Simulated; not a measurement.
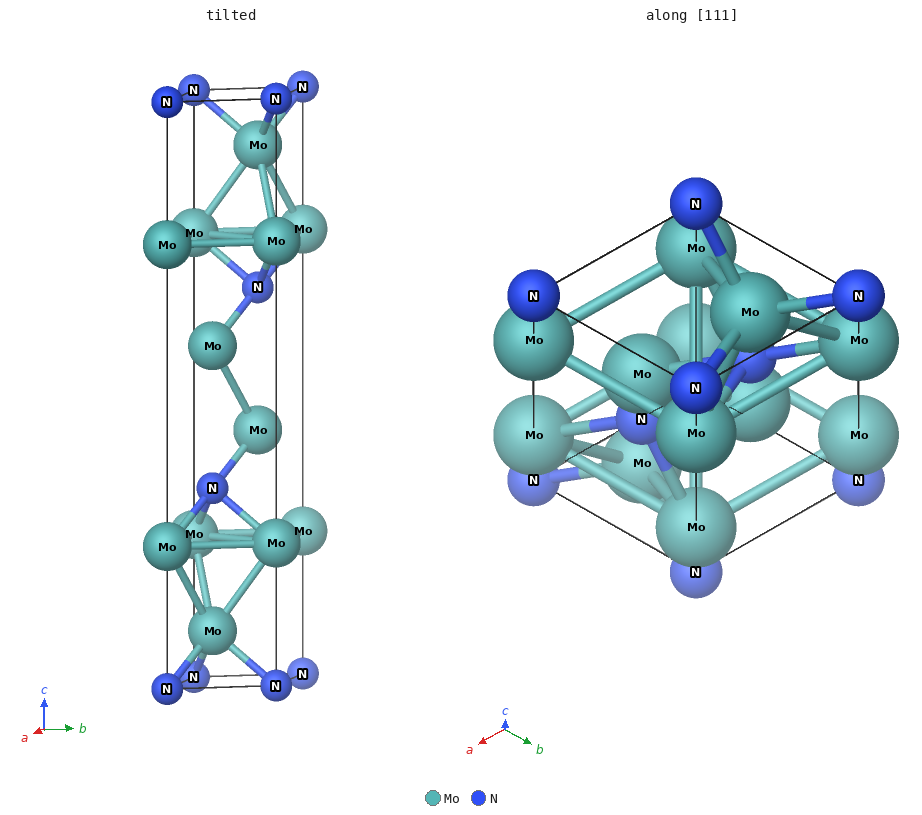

The figure gives a ball-and-stick picture of the atoms, viewed slightly off an axis and along [111]. The wireframe shows the conventional unit cell.

Give a description of the structure.

- The stoichiometry is Mo2N.
- The symmetry is that of R-3m (No. 166), on a rhombohedral (trigonal R) lattice.
- The cell has 9 atoms, namely 6 Mo, 3 N.
- Counting atoms within bonding range gives coordination numbers of Mo 12 and N 6. Not all metal-metal contacts are counted.

The initial geometry was a structure listed in the Materials Project. Earlier steps of the study may have refined or changed the cell and positions. It was run through an electronic-structure code as a DFT input.

Run time: the r2SCAN single point behind this (3 atoms in its input) took 25 s of wall time on one thread of Arm Neoverse V1, with a peak memory of 0.5 GiB. The host was shared with other jobs. The program was a development build.
